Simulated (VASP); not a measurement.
# Band structure of CO₂, by element

CO₂, tetragonal, space group I4̄2d (No. 122), with a = 3.841 Å and c = 5.863 Å. An LDA calculation by VASP (9 × 9 × 9 k-points). The size of the dots shows how much of each state lies on each element, as shares of the weight projected on atoms.

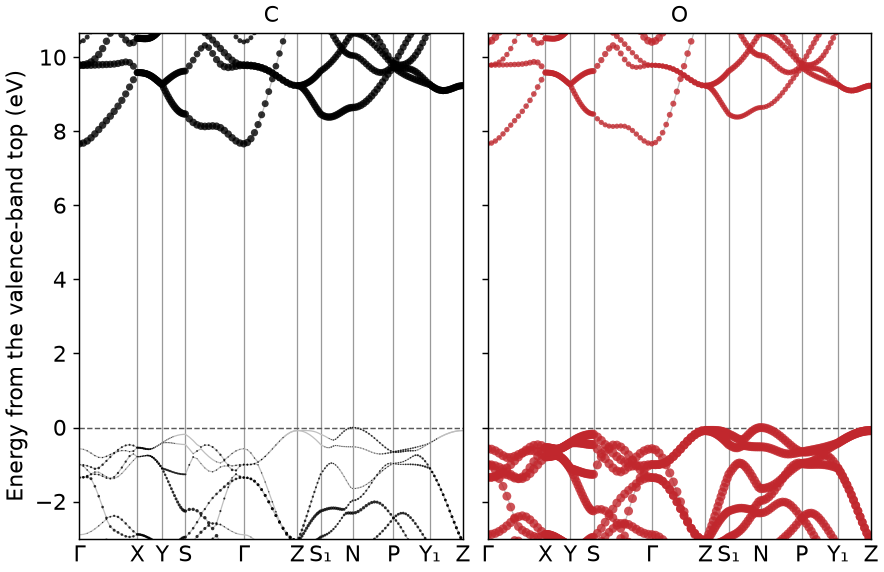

At the valence-band top, at N, 97 % of the weight lies on O and 3 % on C. At the conduction-band bottom, at Γ, 65 % of the weight lies on C and 35 % on O. On the lines shown, the highest filled state is at N, the lowest empty one at Γ. That makes an indirect gap of 7.67 eV. Vertical transitions start at 8.24 eV, at Γ. Gaps from LDA tend to fall short of measured ones, often by a third or more.

The run (VASP, SCF and bands, LDA, CO2, 6 atoms, k-mesh 9×9×9, cutoff 520 eV) took 27 s on 4 MPI ranks of Intel Xeon 6975P-C (Granite Rapids), shared host.
